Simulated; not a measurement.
**Single-point calculation, with input and output: CH5BOSi**

- system: CH5BOSi
- method: RKS B3LYP-D4/def2-TZVPP

The geometry comes from this level: PBE0-D4/def2-TZVP.

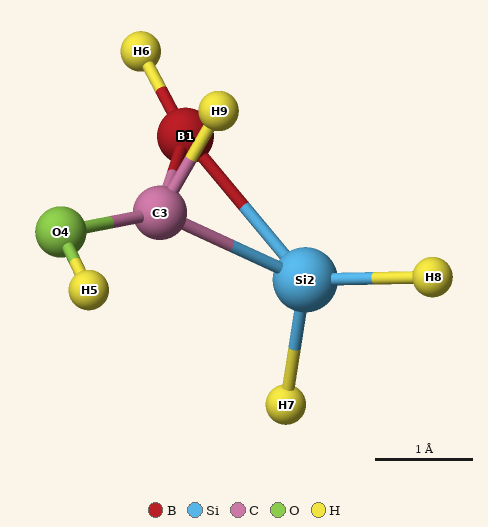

Figure 1. The input geometry (ball-and-stick view, seen at a tilt; atoms are numbered from 1 in the order of the input).

**The input**
```yaml
crystal:
  periodic: [false, false, false]
  atoms:
    - {symbol: B, position_ang: [-0.548172, 0.631284, 0.095596]}
    - {symbol: Si, position_ang: [1.137098, -0.298856, 0.541059]}
    - {symbol: C, position_ang: [0.200251, 0.012952, -1.034793]}
    - {symbol: O, position_ang: [0.225348, 0.100625, -2.386644]}
    - {symbol: H, position_ang: [0.875312, -0.521748, -2.726409]}
    - {symbol: H, position_ang: [-1.498967, 1.308243, 0.316805]}
    - {symbol: H, position_ang: [2.366542, 0.513018, 0.723206]}
    - {symbol: H, position_ang: [1.346501, -1.689936, 1.019750]}
    - {symbol: H, position_ang: [-0.729808, -0.658200, -0.592781]}
basis:
  gaussian: {orbitals: def2-TZVPP}
hamiltonian: {xc: {name: B3LYP}, dispersion: d4}
```

Command:
```bash
dft run in.yaml --threads 2 --pin off --events-out ev --progress --plain --max-ram 4352MiB
```

**Output**
```
Functional definition: B3LYP
  name "B3LYP"
  cite "Stephens, Devlin, Chabalowski & Frisch, J. Phys. Chem. 98, 11623 (1994) doi:10.1021/j100096a001"
  cite "Becke, Phys. Rev. A 38, 3098 (1988) doi:10.1103/PhysRevA.38.3098"
  cite "Lee, Yang & Parr, Phys. Rev. B 37, 785 (1988) doi:10.1103/PhysRevB.37.785"
  cite "Vosko, Wilk & Nusair, Can. J. Phys. 58, 1200 (1980) doi:10.1139/p80-159"
  parameter a0 = 0.2
  parameter ax = 0.72
  parameter ac = 0.81
  exchange = (1 - a0 - ax)*slater_x + ax*b88_x + a0*exact_x
  correlation = (1 - ac)*vwn_rpa_c + ac*lyp_c
1086 factors; their error is unknown
mean field evaluation 1: about -11711.8151 eV, gradient 5.7e1 eV
mean field evaluation 2: about -11698.9271 eV, gradient 9.3e1 eV
mean field evaluation 4: about -11719.1163 eV, gradient 5.9e0 eV
mean field evaluation 8: about -11719.2084 eV, gradient 3.8e-1 eV
mean field evaluation 16: about -11719.2086 eV, gradient 2.2e-5 eV
mean field -11719.20861174 eV, -430.6729729164 hartree, gradient 2.2e-5 eV, S^2 0.000000; 0 other end points of the search recorded, 0 dependent functions left out
reference -11719.20887642 eV, -430.6729826433 hartree; 19, 19 occupied and 186, 186 virtual orbitals, 1086 factors
Total energy: -11719.46863030 eV, -430.6825284223 hartree
```

**Results in brief**

- outcome: converged
- total energy: −11719.4686 eV
- mean-field energy: −11719.2089 eV
- dispersion energy: −0.2598 eV
- SCF solution under orbital rotations: stable
- hardware: 2 threads of Arm Neoverse V2, 108 GiB of memory available, shared host
- wall time: 2.9 s (CPU time 5.3 s)
- peak memory: 0.31 GiB
